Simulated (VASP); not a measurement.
# PtSe2 (slab): what the fields show

```
Se Pt
1.0
     3.77146    0.00000    0.00000
    -1.88573    3.26618    0.00000
     0.00000    0.00000   40.76811
Se Pt
4 2
Cartesian
  1.8857 1.0887 16.6921
  0.0000 2.1775 19.2527
  1.8857 1.0887 21.5154
  0.0000 2.1775 24.0760
  0.0000 0.0000 17.9722
  0.0000 0.0000 22.7959
```

The calculation used VASP 6.6.1, Kohn-Sham DFT of a periodic cell, PBE with D3(BJ), VASP PAW PBE potentials, recommended.

In a PAW calculation such maps are meaningful between the atoms, not at the nuclei.

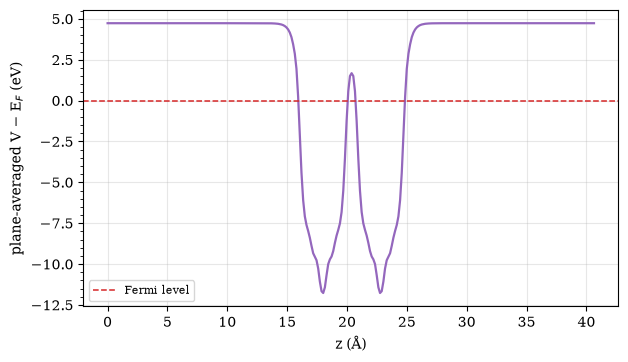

Figure 1. Plane average of the electrostatic potential (local pseudopotential plus Hartree) felt by an electron across the slab.

How far above the Fermi level of the calculation is the vacuum level?

4.7 eV. The slab has a gap, so the Fermi level lies inside it and this isn't a work function in the metallic sense.

What are the slab's thickness and the vacuum gap?

The outermost nuclei are 7.4 Å apart, in 6 atomic planes; the vacuum between periodic images is 33.4 Å wide.

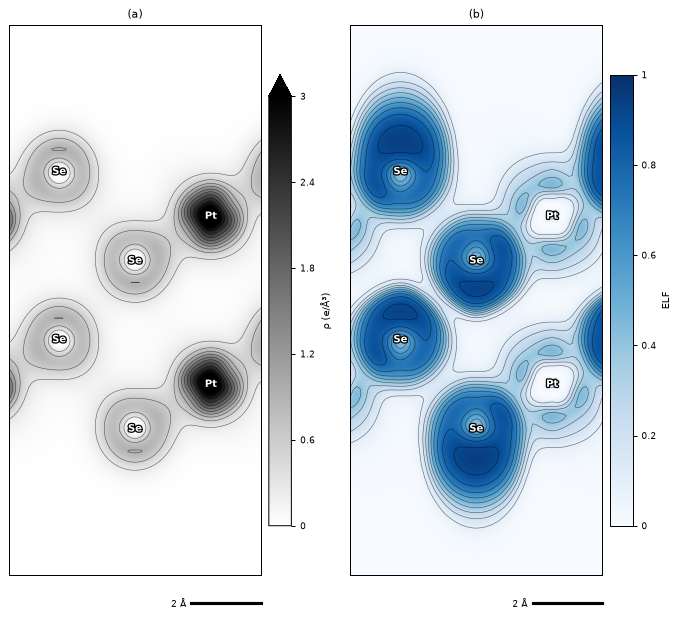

Figure 2. (a) valence pseudo-density; (b) electron localisation function on the (110) plane of the calculation cell, a cut from vacuum to vacuum.

Interpret the plot.

- The section cuts through Se and Pt sites.
- Pt–Se (2.53 Å): ρ is about 0.55 e/Å³ halfway; the ELF is about 0.55 at the midpoint.
- The density dies away to nearly zero in the vacuum.

The PBE+D3(BJ) single point behind this (6 atoms in its input) took 5.4 min of wall time on one MPI rank of Intel Xeon Platinum 8488C (Sapphire Rapids). The command was `mpirun -np 1 vasp_std > vasp.out`. The host was shared with other jobs, which can slow a run.
